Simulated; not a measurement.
# C₂H₆AlF: one molecule under many settings

How do the results and run time of C₂H₆AlF respond when the settings are drawn wide?

Computed with an electronic-structure code, Gaussian basis. Level: the settings change from run to run.

## (1) The relaxed structure

The structure was relaxed beforehand with PBE0-D4 in a triple-zeta def2 set.

10 atoms, charge 0, spin multiplicity 1.

Atoms are counted from 1 here; the program's logs count them from 0.

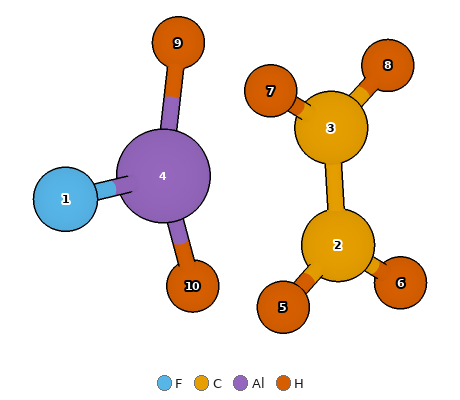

The structure; fluorine blue, carbon amber, aluminium purple, hydrogen orange; atoms are numbered from 1 in the order of the file.

## (2) HSE06/6-31G*

Options: atoms shaken by 0.15 Å, density fitting with cc-pVTZ-jkfit, high accuracy.

File in.yaml:

```yaml
crystal:
  periodic: [false, false, false]
  atoms:
    - {symbol: F, position_ang: [0.072240, 1.486915, -1.715649]}
    - {symbol: C, position_ang: [-0.574821, 0.255885, 1.094758]}
    - {symbol: C, position_ang: [0.526113, -0.241533, 0.859372]}
    - {symbol: Al, position_ang: [-0.043880, -0.365473, -1.277708]}
    - {symbol: H, position_ang: [-0.999006, 1.481002, 0.921274]}
    - {symbol: H, position_ang: [-1.236780, -0.338865, 1.371389]}
    - {symbol: H, position_ang: [1.663876, 0.589696, 0.678197]}
    - {symbol: H, position_ang: [0.988208, -0.924732, 1.205722]}
    - {symbol: H, position_ang: [0.658768, -1.411980, -1.528629]}
    - {symbol: H, position_ang: [-1.764987, -0.302526, -1.252510]}
basis:
  gaussian: {orbitals: "6-31G*", fitting: {mean_field: cc-pVTZ-jkfit}}
hamiltonian: {xc: {name: HSE06}}
accuracy: high
output: {forces: true}
```

Started as:

```bash
> dft run in.yaml --threads 2 --pin off --events-out ev --progress --plain --max-ram 4352MiB
```

The log of the run:

```text
Functional definition: HSE06
  name "HSE06"
  cite "Heyd, Scuseria & Ernzerhof, J. Chem. Phys. 118, 8207 (2003) doi:10.1063/1.1564060"
  cite "Krukau, Vydrov, Izmaylov & Scuseria, J. Chem. Phys. 125, 224106 (2006) doi:10.1063/1.2404663"
  cite "Heyd & Scuseria, J. Chem. Phys. 120, 7274 (2004) doi:10.1063/1.1668634"
  cite "Ernzerhof & Perdew, J. Chem. Phys. 109, 3313 (1998) doi:10.1063/1.476928"
  cite "Perdew, Burke & Ernzerhof, Phys. Rev. Lett. 77, 3865 (1996) doi:10.1103/PhysRevLett.77.3865"
  parent pbe
  parameter a = 0.25
  parameter omega = 0.11/bohr
  # The whole range is PBE's own exchange, as in plane waves. The composition of these papers is wPBEh.
  exchange = pbe_x - a*pbe_x_sr(omega) + a*exact_x_sr(omega)
  correlation = pbe_c
538 factors; integrals over basis functions are off by at most 1.4e-1 eV
538 factors; integrals over basis functions are off by at most 2.3e-10 eV
mean field evaluation 1: about -11464.8398 eV, gradient 5.4e1 eV
mean field evaluation 2: about -11456.7586 eV, gradient 8.5e1 eV
mean field evaluation 4: about -11470.9142 eV, gradient 4.3e0 eV
mean field evaluation 8: about -11470.9601 eV, gradient 6.2e-2 eV
mean field evaluation 16: about -11470.9601 eV, gradient 4.1e-7 eV
mean field -11470.96006582 eV, -421.5500071228 hartree, gradient 6.6e-8 eV, S^2 0.000000; 0 other end points of the search recorded, 0 dependent functions left out
the calculation of the forces begins
reference -11470.96007010 eV, -421.5500072803 hartree; 20, 20 occupied and 56, 56 virtual orbitals, 538 factors
Total energy: -11470.96007010 eV, -421.5500072803 hartree
Atom 0 at     0.072240     1.486915    -1.715649 Å, force     0.621095    -3.468201     0.680918 eV/Å
Atom 1 at    -0.574821     0.255885     1.094758 Å, force    -3.311863    11.489987    -1.905690 eV/Å
Atom 2 at     0.526113    -0.241533     0.859372 Å, force     7.417258    10.198282    -5.180844 eV/Å
Atom 3 at    -0.043880    -0.365473    -1.277708 Å, force    -6.538663    10.415097     0.357433 eV/Å
Atom 4 at    -0.999006     1.481002     0.921274 Å, force     1.708942    -4.051663     0.274894 eV/Å
Atom 5 at    -1.236780    -0.338865     1.371389 Å, force    -6.845583    -5.222913     3.001400 eV/Å
Atom 6 at     1.663876     0.589696     0.678197 Å, force    -3.665278    -1.990024    -0.062827 eV/Å
Atom 7 at     0.988208    -0.924732     1.205722 Å, force     4.997114   -10.585641     4.315447 eV/Å
Atom 8 at     0.658768    -1.411980    -1.528629 Å, force     4.539820    -6.088584    -1.533022 eV/Å
Atom 9 at    -1.764987    -0.302526    -1.252510 Å, force     1.077158    -0.696340     0.052290 eV/Å
Dipole moment:     0.238284    -0.445561     0.880999 e Å
```

Run time: 3.1 s. Hardware: 2 threads of Arm Neoverse V1, shared host.

Largest force 13.633 eV/Å, dipole 4.88 D.

## (3) wB97M-V/pcseg-2

Options: charge -1, multiplicity 2.

File in.yaml:

```yaml
crystal:
  periodic: [false, false, false]
  atoms:
    - {symbol: F, position_ang: [0.118910, 1.379842, -1.754856]}
    - {symbol: C, position_ang: [-0.487460, 0.260282, 1.079452]}
    - {symbol: C, position_ang: [0.804577, -0.047698, 0.919433]}
    - {symbol: Al, position_ang: [-0.208013, -0.207290, -1.358159]}
    - {symbol: H, position_ang: [-0.858167, 1.260589, 0.878226]}
    - {symbol: H, position_ang: [-1.204188, -0.465063, 1.446613]}
    - {symbol: H, position_ang: [1.523723, 0.692963, 0.583626]}
    - {symbol: H, position_ang: [1.187221, -1.035149, 1.150091]}
    - {symbol: H, position_ang: [0.942484, -1.262142, -1.636637]}
    - {symbol: H, position_ang: [-1.735888, -0.627536, -1.304691]}
basis:
  gaussian: {orbitals: pcseg-2}
total_charge: -1
magnetization: {spin_polarized: true, initial_magnetization: 1}
hamiltonian: {xc: {name: wB97M-V}}
```

Launched as before.

The log of the run:

```text
Functional definition: wB97M-V
  name "wB97M-V"
  cite "Mardirossian & Head-Gordon, J. Chem. Phys. 144, 214110 (2016) doi:10.1063/1.4952647"
  cite "Becke, J. Chem. Phys. 107, 8554 (1997) doi:10.1063/1.475007"
  cite "Vydrov & Van Voorhis, J. Chem. Phys. 133, 244103 (2010) doi:10.1063/1.3521275"
  # Of w^i u^j: cxij and so on, Table III.
  parameter omega = 0.3/bohr
  parameter cx = 0.15
  parameter cx01 = 1.007
  parameter cx10 = 0.259
  parameter css00 = 0.443
  parameter css04 = -1.437
  parameter css10 = -4.535
  parameter css20 = -3.390
  parameter css43 = 4.278
  parameter cos00 = 1.000
  parameter cos10 = 1.358
  parameter cos20 = 2.924
  parameter cos21 = -8.812
  parameter cos60 = -1.390
  parameter cos61 = 9.142
  parameter b = 6.0
  parameter c = 0.01
  gx(w, u) = 1 - cx + cx01*u + cx10*w
  gss(w, u) = css00 + css04*u^4 + css10*w + css20*w^2 + css43*w^4*u^3
  gos(w, u) = cos00 + cos10*w + (cos20 + cos21*u)*w^2 + (cos60 + cos61*u)*w^6
  exchange = spin_sum(e_x_unif_sr(omega)*gx(b97_w, b97_u_x)) + cx*exact_x_sr(omega) + exact_x_lr(omega)
  correlation = spin_sum(e_c_pw_mod_same_spin*gss(b97_w, b97_u_same))
      + integral(e_c_pw_mod_opposite_spin*gos(b97_w_opposite, b97_u_opposite)) + vv10(b, c)
1050 factors; their error is unknown
277 factors; integrals over basis functions are off by at most 9.9e-6 eV
mean field evaluation 1: about -11482.6660 eV, gradient 2.5e1 eV
mean field evaluation 2: about -11483.6583 eV, gradient 2.1e1 eV
mean field evaluation 4: about -11485.8484 eV, gradient 4.3e-1 eV
mean field evaluation 8: about -11485.8547 eV, gradient 5.1e-2 eV
mean field evaluation 16: about -11485.8513 eV, gradient 3.5e-4 eV
mean field evaluation 32: about -11485.7223 eV, gradient 1.8e0 eV
mean field -11485.85126767 eV, -422.0972486972 hartree, gradient 1.8e-5 eV, S^2 0.752771; 4 other end points of the search recorded, 0 dependent functions left out
reference -11485.85132898 eV, -422.0972509505 hartree; 21, 20 occupied and 187, 188 virtual orbitals, 1050 factors
Total energy: -11485.85132898 eV, -422.0972509505 hartree
```

Wall time 29 s (2 threads of Arm Neoverse V1, shared host); peak memory 0.78 GiB.

⟨S²⟩ 0.753.

## (4) B97M-V/aug-pcseg-2

Set apart from the defaults: a grid of angular degree 47.

Changes to in.yaml since step 3:

```diff
@@ -14,5 +14,4 @@
 basis:
-  gaussian: {orbitals: pcseg-2}
-total_charge: -1
-magnetization: {spin_polarized: true, initial_magnetization: 1}
-hamiltonian: {xc: {name: wB97M-V}}
+  gaussian: {orbitals: aug-pcseg-2, final_grid: {core_spheres: 20, valence_spheres: 16, degree: 47}}
+hamiltonian: {xc: {name: B97M-V}}
+output: {forces: true}
```

Launched as before.

The log of the run:

```text
Functional definition: B97M-V
  name "B97M-V"
  cite "Mardirossian & Head-Gordon, J. Chem. Phys. 142, 074111 (2015) doi:10.1063/1.4907719"
  cite "Becke, J. Chem. Phys. 107, 8554 (1997) doi:10.1063/1.475007"
  cite "Vydrov & Van Voorhis, J. Chem. Phys. 133, 244103 (2010) doi:10.1063/1.3521275"
  # Of w^i u^j: cxij and so on, Table III.
  parameter cx00 = 1.000
  parameter cx01 = 1.308
  parameter cx02 = 1.901
  parameter cx10 = 0.416
  parameter cx11 = 3.070
  parameter css00 = 1.000
  parameter css02 = -1.855
  parameter css10 = -5.668
  parameter css32 = -20.497
  parameter css42 = -20.364
  parameter cos00 = 1.000
  parameter cos01 = 1.573
  parameter cos03 = -6.298
  parameter cos10 = 2.535
  parameter cos32 = -6.427
  parameter b = 6.0
  parameter c = 0.01
  gx(w, u) = cx00 + cx01*u + cx02*u^2 + (cx10 + cx11*u)*w
  gss(w, u) = css00 + css02*u^2 + css10*w + (css32*w^3 + css42*w^4)*u^2
  gos(w, u) = cos00 + cos01*u + cos03*u^3 + cos10*w + cos32*w^3*u^2
  exchange = spin_sum(e_x_unif_s*gx(b97_w, b97_u_x))
  correlation = spin_sum(e_c_pw_mod_same_spin*gss(b97_w, b97_u_same))
      + integral(e_c_pw_mod_opposite_spin*gos(b97_w_opposite, b97_u_opposite)) + vv10(b, c)
1285 factors; their error is unknown
mean field evaluation 1: about -11478.1601 eV, gradient 6.3e1 eV
mean field evaluation 2: about -11467.3175 eV, gradient 9.9e1 eV
mean field evaluation 4: about -11486.5038 eV, gradient 5.5e0 eV
mean field evaluation 8: about -11486.5684 eV, gradient 4.3e-2 eV
mean field evaluation 16: about -11486.5226 eV, gradient 3.9e-4 eV
mean field -11486.52262248 eV, -422.1219205313 hartree, gradient 5.1e-5 eV, S^2 0.000000; 0 other end points of the search recorded, 0 dependent functions left out
the calculation of the forces begins
reference -11486.52271614 eV, -422.1219239734 hartree; 20, 20 occupied and 306, 306 virtual orbitals, 1285 factors
Total energy: -11486.52271614 eV, -422.1219239734 hartree
Atom 0 at     0.118910     1.379842    -1.754856 Å, force    -0.053040    -0.267468     0.082266 eV/Å
Atom 1 at    -0.487460     0.260282     1.079452 Å, force    -0.057801     0.031534     0.032144 eV/Å
Atom 2 at     0.804577    -0.047698     0.919433 Å, force     0.072273     0.001507     0.015783 eV/Å
Atom 3 at    -0.208013    -0.207290    -1.358159 Å, force     0.023373     0.140807    -0.079939 eV/Å
Atom 4 at    -0.858167     1.260589     0.878226 Å, force     0.072664    -0.254784     0.053929 eV/Å
Atom 5 at    -1.204188    -0.465063     1.446613 Å, force     0.163038     0.194299    -0.095575 eV/Å
Atom 6 at     1.523723     0.692963     0.583626 Å, force    -0.163721    -0.198635     0.081614 eV/Å
Atom 7 at     1.187221    -1.035149     1.150091 Å, force    -0.077287     0.252418    -0.064382 eV/Å
Atom 8 at     0.942484    -1.262142    -1.636637 Å, force    -0.092976     0.074545    -0.000108 eV/Å
Atom 9 at    -1.735888    -0.627536    -1.304691 Å, force     0.113475     0.025778    -0.025731 eV/Å
Dipole moment:     0.050956    -0.141324     0.681103 e Å
```

It took 23 s on 2 threads of Arm Neoverse V1, shared host; peak memory 0.53 GiB.

Largest force 0.285 eV/Å, dipole 3.35 D.

## (5) wB97X-V/def2-SVP

Options: unrestricted orbitals, atoms shaken by 0.15 Å, a grid of angular degree 11, finite nuclei.

File in.yaml:

```yaml
crystal:
  periodic: [false, false, false]
  atoms:
    - {symbol: F, position_ang: [0.064035, 1.546938, -1.729804]}
    - {symbol: C, position_ang: [-0.400770, 0.171943, 0.979464]}
    - {symbol: C, position_ang: [0.473701, -0.224063, 1.105175]}
    - {symbol: Al, position_ang: [0.025495, -0.341459, -1.325876]}
    - {symbol: H, position_ang: [-0.997398, 1.124798, 0.804194]}
    - {symbol: H, position_ang: [-1.067362, -0.242924, 1.096963]}
    - {symbol: H, position_ang: [1.141059, 0.594477, 0.639016]}
    - {symbol: H, position_ang: [1.380681, -1.117553, 0.995496]}
    - {symbol: H, position_ang: [0.762221, -1.114163, -1.753793]}
    - {symbol: H, position_ang: [-1.897098, -0.430374, -1.218415]}
basis:
  gaussian: {orbitals: def2-SVP, final_grid: {core_spheres: 5, valence_spheres: 4, degree: 11}, nuclear_model: gaussian}
magnetization: {spin_polarized: true, initial_magnetization: 0}
hamiltonian: {xc: {name: wB97X-V}}
output: {forces: true}
```

Same command.

The log of the run:

```text
Functional definition: wB97X-V
  name "wB97X-V"
  cite "Mardirossian & Head-Gordon, Phys. Chem. Chem. Phys. 16, 9904 (2014) doi:10.1039/C3CP54374A"
  cite "Becke, J. Chem. Phys. 107, 8554 (1997) doi:10.1063/1.475007"
  cite "Vydrov & Van Voorhis, J. Chem. Phys. 133, 244103 (2010) doi:10.1063/1.3521275"
  parameter omega = 0.3/bohr
  parameter cx = 0.167
  parameter cx1 = 0.603
  parameter cx2 = 1.194
  parameter css0 = 0.556
  parameter css1 = -0.257
  parameter cos0 = 1.219
  parameter cos1 = -1.850
  parameter b = 6.0
  parameter c = 0.01
  exchange = spin_sum(e_x_unif_sr(omega)*poly(b97_u_x, 1 - cx, cx1, cx2)) + cx*exact_x_sr(omega) + exact_x_lr(omega)
  correlation = spin_sum(e_c_pw_same_spin*poly(b97_u_same, css0, css1))
      + integral(e_c_pw_opposite_spin*poly(b97_u_opposite, cos0, cos1)) + vv10(b, c)
882 factors; integrals over basis functions are off by at most 1.4e-3 eV
266 factors; integrals over basis functions are off by at most 1.1e-5 eV
mean field evaluation 1: about -11451.9267 eV, gradient 4.2e1 eV
mean field evaluation 2: about -11453.4143 eV, gradient 4.1e1 eV
mean field evaluation 4: about -11459.3652 eV, gradient 1.8e0 eV
mean field evaluation 8: about -11459.5287 eV, gradient 9.2e-2 eV
mean field evaluation 16: about -11459.5288 eV, gradient 1.1e-4 eV
mean field -11459.52881927 eV, -421.1299165605 hartree, gradient 9.6e-6 eV, S^2 0.000000; 0 other end points of the search recorded, 0 dependent functions left out
the calculation of the forces begins
reference -11459.52881779 eV, -421.1299165062 hartree; 20, 20 occupied and 70, 70 virtual orbitals, 882 factors
Total energy: -11459.52881779 eV, -421.1299165062 hartree
Atom 0 at     0.064035     1.546938    -1.729804 Å, force     0.642971    -3.714983     0.958202 eV/Å
Atom 1 at    -0.400770     0.171943     0.979464 Å, force   -44.950429    36.371104    -9.266897 eV/Å
Atom 2 at     0.473701    -0.224063     1.105175 Å, force    67.698252   -23.335936     2.945781 eV/Å
Atom 3 at     0.025495    -0.341459    -1.325876 Å, force   -13.226721    14.078216     4.075602 eV/Å
Atom 4 at    -0.997398     1.124798     0.804194 Å, force     2.147919     0.585162    -0.426845 eV/Å
Atom 5 at    -1.067362    -0.242924     1.096963 Å, force   -22.737221   -14.458630     4.139739 eV/Å
Atom 6 at     1.141059     0.594477     0.639016 Å, force     1.890726    -0.470217     1.278253 eV/Å
Atom 7 at     1.380681    -1.117553     0.995496 Å, force    -3.816966     1.315770     1.459150 eV/Å
Atom 8 at     0.762221    -1.114163    -1.753793 Å, force     9.893630    -9.939256    -5.071179 eV/Å
Atom 9 at    -1.897098    -0.430374    -1.218415 Å, force     2.457839    -0.431230    -0.091806 eV/Å
Dipole moment:     0.406688    -0.573205     0.654528 e Å
```

It took 5 s on 2 threads of Arm Neoverse V1, shared host.

Largest force 71.668 eV/Å, dipole 4.61 D, ⟨S²⟩ 0.000.

## (6) B97/STO-3G

Set apart from the defaults: density fitting with def2-universal-jkfit, relativity set to scalar.

File in.yaml:

```yaml
crystal:
  periodic: [false, false, false]
  atoms:
    - {symbol: F, position_ang: [0.118910, 1.379842, -1.754856]}
    - {symbol: C, position_ang: [-0.487460, 0.260282, 1.079452]}
    - {symbol: C, position_ang: [0.804577, -0.047698, 0.919433]}
    - {symbol: Al, position_ang: [-0.208013, -0.207290, -1.358159]}
    - {symbol: H, position_ang: [-0.858167, 1.260589, 0.878226]}
    - {symbol: H, position_ang: [-1.204188, -0.465063, 1.446613]}
    - {symbol: H, position_ang: [1.523723, 0.692963, 0.583626]}
    - {symbol: H, position_ang: [1.187221, -1.035149, 1.150091]}
    - {symbol: H, position_ang: [0.942484, -1.262142, -1.636637]}
    - {symbol: H, position_ang: [-1.735888, -0.627536, -1.304691]}
basis:
  gaussian: {orbitals: STO-3G, fitting: {mean_field: def2-universal-jkfit}}
hamiltonian: {xc: {name: B97}, pseudopotentials: {relativity: scalar}}
```

The command is unchanged.

The log of the run:

```text
Functional definition: B97
  name "B97"
  cite "Becke, J. Chem. Phys. 107, 8554 (1997) doi:10.1063/1.475007"
  parameter cx = 0.1943
  parameter cx0 = 0.8094
  parameter cx1 = 0.5073
  parameter cx2 = 0.7481
  parameter css0 = 0.1737
  parameter css1 = 2.3487
  parameter css2 = -2.4868
  parameter cos0 = 0.9454
  parameter cos1 = 0.7471
  parameter cos2 = -4.5961
  exchange = spin_sum(e_x_unif_s*poly(b97_u_x, cx0, cx1, cx2)) + cx*exact_x
  correlation = spin_sum(e_c_pw_same_spin*poly(b97_u_same, css0, css1, css2))
      + integral(e_c_pw_opposite_spin*poly(b97_u_opposite, cos0, cos1, cos2))
463 factors; integrals over basis functions are off by at most 7.0e-3 eV
mean field evaluation 1: about -11347.5549 eV, gradient 2.3e1 eV
mean field evaluation 2: about -11345.5792 eV, gradient 3.7e1 eV
mean field evaluation 4: about -11349.6490 eV, gradient 8.1e-1 eV
mean field evaluation 8: about -11349.6527 eV, gradient 5.5e-3 eV
mean field -11349.65271053 eV, -417.0920440411 hartree, gradient 1.8e-5 eV, S^2 0.000000; 0 other end points of the search recorded, 0 dependent functions left out
reference -11349.65272493 eV, -417.0920445701 hartree; 20, 20 occupied and 10, 10 virtual orbitals, 463 factors
Total energy: -11349.65272493 eV, -417.0920445701 hartree
Relativity: scalar
```

It took 1.4 s on 2 threads of Arm Neoverse V1, shared host.

(Continued in part 2 of 2.)
